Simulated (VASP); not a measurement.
# Bands of AlPt along high-symmetry lines

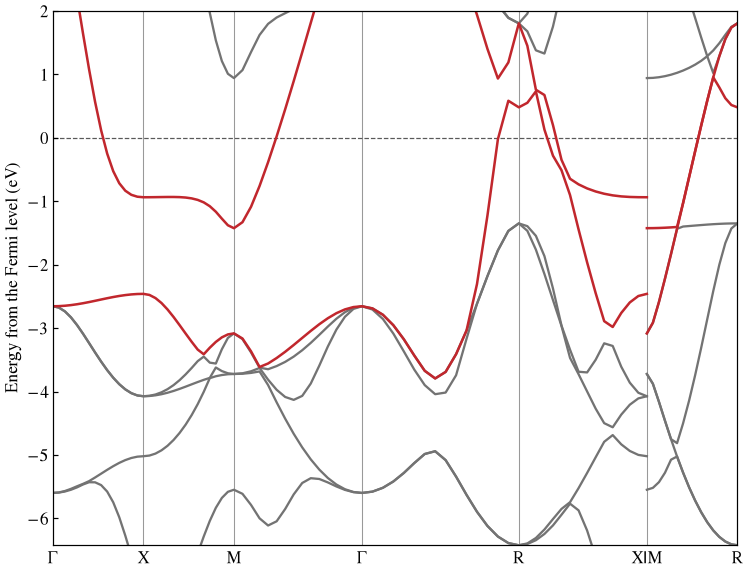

AlPt (space group Pm3̄m, No. 221); a = 3.092 Å. These bands were taken from an LDA calculation by VASP (11 × 11 × 11 k-points). Zero is the Fermi level.

Two bands cross the Fermi level on these lines, so there is no gap. The lowest of them runs from −3.79 eV between Γ and R (about 47 % of the way from Γ) to 0.95 eV between R and M (about 27 % of the way from R). Another, higher up, runs from −1.43 eV at M to 3.80 eV at Γ. The run leaves out spin–orbit coupling, which for Pt splits and shifts bands noticeably.

The run (VASP, SCF and bands, LDA, AlPt, 2 atoms, k-mesh 11×11×11, cutoff 400 eV) took 7.2 s on 2 MPI ranks of AMD EPYC 9R45 (Zen 5), shared host.
